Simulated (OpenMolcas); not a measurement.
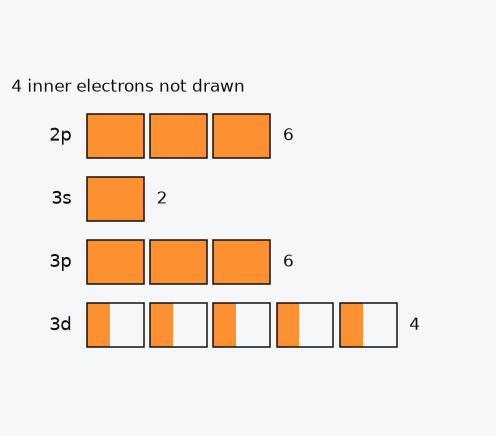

The outer shells of the leading configuration of the lowest level: a box for each of the 2l + 1 orbitals, shaded by the share of the shell that is filled, with the electron count at the right.

## Multiconfigurational calculation for Mn³⁺ (part 1 of 2)

- system: Mn³⁺, among 6 point charges of −0.5 e at 1.7 Å, trigonal prism (D3h), axial distortion 1.12, whose field is part of the energies.
- method: state-averaged CASSCF, active space 4 electrons in the shell 3d, basis ANO-RCC-VTZP, DKH2 scalar Hamiltonian, spin-orbit coupling by RASSI with atomic mean-field integrals (OpenMolcas)

### Input file
```
&GATEWAY
Coord
1

Mn 0.0 0.0 0.0
Basis=ANO-RCC-VTZP
Group=NoSym
NoMove
AngMom=0.0 0.0 0.0
AMFI
XField
6 Angstrom 0
1.392422 0.000000 0.975274 -0.500000
-0.696211 1.205873 0.975274 -0.500000
-0.696211 -1.205873 0.975274 -0.500000
1.392422 0.000000 -0.975274 -0.500000
-0.696211 1.205873 -0.975274 -0.500000
-0.696211 -1.205873 -0.975274 -0.500000
&SEWARD
&RASSCF
FileOrb=start.orb
Symmetry=1
Spin=5
nActEl=4 0 0
Inactive=9
Ras2=5
CIRoot=5 5 1
SDav=5
CIMx=300
Iter=120 100
PrWF=0.3
OrbListing=Nothing
MaxOrb=0
>>> COPY $Project.JobIph JOB001
&RASSCF
FileOrb=start.orb
Symmetry=1
Spin=3
nActEl=4 0 0
Inactive=9
Ras2=5
CIRoot=45 45 1
SDav=45
CIMx=300
Iter=120 100
PrWF=0.3
OrbListing=Nothing
MaxOrb=0
>>> COPY $Project.JobIph JOB002
&RASSCF
FileOrb=start.orb
Symmetry=1
Spin=1
nActEl=4 0 0
Inactive=9
Ras2=5
CIRoot=50 50 1
SDav=50
CIMx=300
Iter=120 100
PrWF=0.3
OrbListing=Nothing
MaxOrb=0
>>> COPY $Project.JobIph JOB003
&RASSI
NrOfJobIphs=3 5 45 50
1 2 3 4 5
1 2 3 4 5 6 7 8 9 10 11 12 13 14 15 16 17 18 19 20 21 22 23 24 25 26 27
28 29 30 31 32 33 34 35 36 37 38 39 40 41 42 43 44 45
1 2 3 4 5 6 7 8 9 10 11 12 13 14 15 16 17 18 19 20 21 22 23 24 25 26 27
28 29 30 31 32 33 34 35 36 37 38 39 40 41 42 43 44 45 46 47 48 49 50
IphNames
JOB001
JOB002
JOB003
EJob
SpinOrbit
DIPRint=1.0
SOCoupling=1000.0
Subsets=2
Property=9
'ANGMOM' 1 'ANGMOM' 2 'ANGMOM' 3 'MLTPL  1' 1 'MLTPL  1' 2 'MLTPL  1' 3
'AMFI' 1 'AMFI' 2 'AMFI' 3
SOProperty=3
'ANGMOM' 1 'ANGMOM' 2 'ANGMOM' 3
```

The file start.orb holds starting orbitals from an earlier step. A driver script formed the levels outside the program, from RASSI's spin-orbit matrix and the active-space energies, averaged over the components of each term or state.

Hardware: 1 thread of Arm Neoverse N1, 90 GiB of memory available, shared host.

Run as:
```bash
OMP_NUM_THREADS=1 MOLCAS_MEM=1689 MOLCAS_PROJECT=a pymolcas a.inp > a.log  # once for each step of the input, in one work folder
```

### Log (extracts)
```
--- SEWARD ---
Basis set label: MN.ANO-RCC...6S5P3D2F1G.

      Electronic valence basis set:
      ------------------
      Associated Effective Charge  25.000000 au
      Associated Actual Charge     25.000000 au
      Nuclear Model: Point charge

      Shell  nPrim  nBasis  Cartesian Spherical Contaminant
         s      21       6        X
         p      15       5        X
         d      10       3                 X
         f       6       2                 X
         g       4       1                 X
                  Relativistic Douglas-Kroll-Hess integrals:
                    - DKH order of Hamiltonian: 2
                    - DKH order of Properties : 0
                  Atomic mean-field integrals
--- RASSCF ---
Wave function specifications:
      -----------------------------

      Number of closed shell electrons          18
      Number of electrons in active shells       4
      Max number of holes in RAS1 space          0
      Max nr of electrons in RAS3 space          0
      Number of inactive orbitals                9
      Number of active orbitals                  5
      Number of secondary orbitals              45
      Spin quantum number                      2.0
      State symmetry                             1
Orbital specifications:
      -----------------------

      Symmetry species                           1
                                                 a
      Frozen orbitals                            0
      Inactive orbitals                          9
      Active orbitals                            5
      RAS1 orbitals                              0
      RAS2 orbitals                              5
      RAS3 orbitals                              0
      Secondary orbitals                        45
      Deleted orbitals                           0
      Number of basis functions                 59
      Number of CSFs                             5
      Number of root(s) required                 5
      Iter CI   SX   CI       RASSCF       Energy    max ROT     max BLB   max BLB  Level Ln srch  Step   QN
          iter iter root      energy       change     param      element    value   shift minimum  type update
 Nr of preliminary CI iterations:   1
      Total energies have been shifted. Add                -1000.00 au
        1   1   12    0  -158.02782388    0.00E+00  -1.79E-01*   8  22 1 -3.32E-01*  0.00   0.00    SX    NO
        2   1   13    0  -158.18260800   -1.55E-01* -5.33E-02    9  23 1  2.26E-01*  0.21   0.00    SX    NO
        3   1   12    0  -158.20586690   -2.33E-02*  3.06E-02    8  22 1 -8.81E-02*  0.07   0.00    SX    NO
        4   1   12    0  -158.21025174   -4.38E-03* -1.72E-02    9  23 1  4.94E-02*  0.14   0.00    SX    NO
        5   1   12    0  -158.21159848   -1.35E-03*  5.94E-03    8  22 1 -2.54E-02*  0.10   0.66    QN   YES
        6   1    8    0  -158.21209802   -5.00E-04*  6.58E-05    8  22 1 -4.49E-04*  0.11   1.02    QN   YES
        7   1    7    0  -158.21209817   -1.50E-07*  2.17E-05    8  10 1 -1.93E-05   0.11   0.96    QN   YES
        8   1    6    0  -158.21209818   -2.01E-09   5.55E-06    7  14 1  6.29E-06   0.11   0.88    QN   YES
      Convergence after  8 iterations
        9   1    6    0  -158.21209818   -1.20E-10   5.55E-06    7  14 1  2.24E-06   0.11   0.88    QN   YES
      Natural orbitals and occupation numbers for root  1
      sym 1:   1.000000  -0.000000   1.000000   1.000000   1.000000
      Natural orbitals and occupation numbers for root  2
      sym 1:   1.000000  -0.000000   1.000000   1.000000   1.000000
      Natural orbitals and occupation numbers for root  3
      sym 1:   1.000000   1.000000   1.000000   1.000000   0.000000
::    RASSCF root number  1 Total energy:  -1158.21434912
::    RASSCF root number  2 Total energy:  -1158.21434912
::    RASSCF root number  3 Total energy:  -1158.21163810
::    RASSCF root number  4 Total energy:  -1158.21163810
::    RASSCF root number  5 Total energy:  -1158.20851643
--- RASSCF ---
Wave function specifications:
      -----------------------------

      Number of closed shell electrons          18
      Number of electrons in active shells       4
      Max number of holes in RAS1 space          0
      Max nr of electrons in RAS3 space          0
      Number of inactive orbitals                9
      Number of active orbitals                  5
      Number of secondary orbitals              45
      Spin quantum number                      1.0
      State symmetry                             1
Orbital specifications:
      -----------------------

      Symmetry species                           1
                                                 a
      Frozen orbitals                            0
      Inactive orbitals                          9
      Active orbitals                            5
      RAS1 orbitals                              0
      RAS2 orbitals                              5
      RAS3 orbitals                              0
      Secondary orbitals                        45
      Deleted orbitals                           0
      Number of basis functions                 59
      Number of CSFs                            45
      Number of root(s) required                45
      Iter CI   SX   CI       RASSCF       Energy    max ROT     max BLB   max BLB  Level Ln srch  Step   QN
          iter iter root      energy       change     param      element    value   shift minimum  type update
 Nr of preliminary CI iterations:   1
      Total energies have been shifted. Add                -1000.00 au
        1   1   11    0  -158.04834552    0.00E+00  -1.65E-02   12  29 1 -1.70E-02*  0.11   0.00    SX    NO
        2   1   11    0  -158.04929723   -9.52E-04*  5.05E-03    8  21 1 -1.78E-02*  0.09   0.00    SX    NO
        3   1   10    0  -158.04942358   -1.26E-04*  3.05E-03    8  21 1  6.94E-03*  0.10   0.00    SX    NO
        4   1   10    0  -158.04945737   -3.38E-05*  1.54E-03    8  21 1 -4.39E-03*  0.09   0.00    SX    NO
        5   1    9    0  -158.04946727   -9.90E-06*  5.53E-04    8  21 1  2.31E-03*  0.10   0.65    QN   YES
        6   1    5    0  -158.04947158   -4.30E-06* -5.24E-06    6  17 1  8.93E-06   0.10   1.00    QN   YES
        7   1    4    0  -158.04947158   -3.06E-10  -5.13E-07    6  17 1  2.95E-06   0.10   1.17    QN   YES
      Convergence after  7 iterations
        8   1    4    0  -158.04947158   -1.18E-11  -5.13E-07    7  23 1 -1.74E-07   0.10   1.17    QN   YES
      Natural orbitals and occupation numbers for root  1
      sym 1:   0.859818   0.343548   1.593267   0.343548   0.859818
      Natural orbitals and occupation numbers for root  2
      sym 1:   0.999321   0.499998   1.000002   0.500006   1.000674
      Natural orbitals and occupation numbers for root  3
      sym 1:   1.000674   0.499998   1.000002   0.500006   0.999321
::    RASSCF root number  1 Total energy:  -1158.10984493
::    RASSCF root number  2 Total energy:  -1158.10821315
::    RASSCF root number  3 Total energy:  -1158.10821315
::    RASSCF root number  4 Total energy:  -1158.10809725
::    RASSCF root number  5 Total energy:  -1158.10809725
::    RASSCF root number  6 Total energy:  -1158.10570007
::    RASSCF root number  7 Total energy:  -1158.10570007
::    RASSCF root number  8 Total energy:  -1158.10491727
::    RASSCF root number  9 Total energy:  -1158.10490550
::    RASSCF root number 10 Total energy:  -1158.10348995
::    RASSCF root number 11 Total energy:  -1158.10348995
::    RASSCF root number 12 Total energy:  -1158.09469134
::    RASSCF root number 13 Total energy:  -1158.09469134
::    RASSCF root number 14 Total energy:  -1158.09461036
::    RASSCF root number 15 Total energy:  -1158.08975082
::    RASSCF root number 16 Total energy:  -1158.08972970
::    RASSCF root number 17 Total energy:  -1158.08967878
::    RASSCF root number 18 Total energy:  -1158.08967878
::    RASSCF root number 19 Total energy:  -1158.08897294
::    RASSCF root number 20 Total energy:  -1158.08866335
::    RASSCF root number 21 Total energy:  -1158.08866335
::    RASSCF root number 22 Total energy:  -1158.08055901
::    RASSCF root number 23 Total energy:  -1158.08054446
::    RASSCF root number 24 Total energy:  -1158.07942474
::    RASSCF root number 25 Total energy:  -1158.07942474
::    RASSCF root number 26 Total energy:  -1158.07617101
::    RASSCF root number 27 Total energy:  -1158.07617101
::    RASSCF root number 28 Total energy:  -1158.07594798
::    RASSCF root number 29 Total energy:  -1158.07594798
::    RASSCF root number 30 Total energy:  -1158.07574601
--- RASSCF ---
Wave function specifications:
      -----------------------------

      Number of closed shell electrons          18
      Number of electrons in active shells       4
      Max number of holes in RAS1 space          0
      Max nr of electrons in RAS3 space          0
      Number of inactive orbitals                9
      Number of active orbitals                  5
      Number of secondary orbitals              45
      Spin quantum number                      0.0
      State symmetry                             1
Orbital specifications:
      -----------------------

      Symmetry species                           1
                                                 a
      Frozen orbitals                            0
      Inactive orbitals                          9
      Active orbitals                            5
      RAS1 orbitals                              0
      RAS2 orbitals                              5
      RAS3 orbitals                              0
      Secondary orbitals                        45
      Deleted orbitals                           0
      Number of basis functions                 59
      Number of CSFs                            50
      Number of root(s) required                50
      Iter CI   SX   CI       RASSCF       Energy    max ROT     max BLB   max BLB  Level Ln srch  Step   QN
          iter iter root      energy       change     param      element    value   shift minimum  type update
 Nr of preliminary CI iterations:   1
      Total energies have been shifted. Add                -1000.00 au
        1   1   10    0  -157.96872334    0.00E+00  -7.80E-03   11  30 1 -8.43E-03*  0.10   0.00    SX    NO
        2   1   10    0  -157.96896262   -2.39E-04*  2.33E-03    9  22 1 -8.98E-03*  0.08   0.00    SX    NO
        3   1   10    0  -157.96899482   -3.22E-05* -1.42E-03    9  22 1  3.65E-03*  0.09   0.00    SX    NO
        4   1    9    0  -157.96900375   -8.93E-06* -7.37E-04    9  22 1 -2.31E-03*  0.09   0.00    SX    NO
        5   1    9    0  -157.96900648   -2.73E-06* -2.68E-04    8  21 1  1.24E-03*  0.09   0.64    QN   YES
        6   1    4    0  -157.96900773   -1.24E-06*  1.76E-06    6  17 1  4.96E-06   0.09   1.00    QN   YES
        7   1    3    0  -157.96900773   -5.23E-11   2.25E-07    6  17 1  1.32E-06   0.09   1.23    QN   YES
      Convergence after  7 iterations
        8   1    3    0  -157.96900773   -1.36E-12   2.25E-07    7  26 1 -7.65E-08   0.09   1.23    QN   YES
      Natural orbitals and occupation numbers for root  1
      sym 1:   0.992646   0.145337   1.724576   0.144797   0.992645
      Natural orbitals and occupation numbers for root  2
      sym 1:   0.992645   0.144797   1.724576   0.145337   0.992646
      Natural orbitals and occupation numbers for root  3
      sym 1:   0.826275   0.543953   1.259543   0.543954   0.826275
::    RASSCF root number  1 Total energy:  -1158.05860720
::    RASSCF root number  2 Total energy:  -1158.05860720
::    RASSCF root number  3 Total energy:  -1158.05571048
::    RASSCF root number  4 Total energy:  -1158.05570417
::    RASSCF root number  5 Total energy:  -1158.05539959
::    RASSCF root number  6 Total energy:  -1158.05539959
::    RASSCF root number  7 Total energy:  -1158.05301497
::    RASSCF root number  8 Total energy:  -1158.05276998
::    RASSCF root number  9 Total energy:  -1158.05276998
::    RASSCF root number 10 Total energy:  -1158.05203645
::    RASSCF root number 11 Total energy:  -1158.05203645
::    RASSCF root number 12 Total energy:  -1158.04919578
::    RASSCF root number 13 Total energy:  -1158.04919570
::    RASSCF root number 14 Total energy:  -1158.04574487
::    RASSCF root number 15 Total energy:  -1158.04527857
::    RASSCF root number 16 Total energy:  -1158.04527857
::    RASSCF root number 17 Total energy:  -1158.04510631
::    RASSCF root number 18 Total energy:  -1158.04510631
::    RASSCF root number 19 Total energy:  -1158.04230613
::    RASSCF root number 20 Total energy:  -1158.04230612
::    RASSCF root number 21 Total energy:  -1158.03985684
::    RASSCF root number 22 Total energy:  -1158.03982959
::    RASSCF root number 23 Total energy:  -1158.01631392
::    RASSCF root number 24 Total energy:  -1158.00602240
::    RASSCF root number 25 Total energy:  -1158.00602240
::    RASSCF root number 26 Total energy:  -1158.00241182
::    RASSCF root number 27 Total energy:  -1158.00241182
::    RASSCF root number 28 Total energy:  -1157.99874139
::    RASSCF root number 29 Total energy:  -1157.97088340
::    RASSCF root number 30 Total energy:  -1157.97088340
```

(Continued in part 2.) Outcome of the run: converged.

Run time: the OpenMolcas run behind this took 41 s of wall time on one thread of Arm Neoverse N1. The machine was shared with other jobs, which can slow a run.
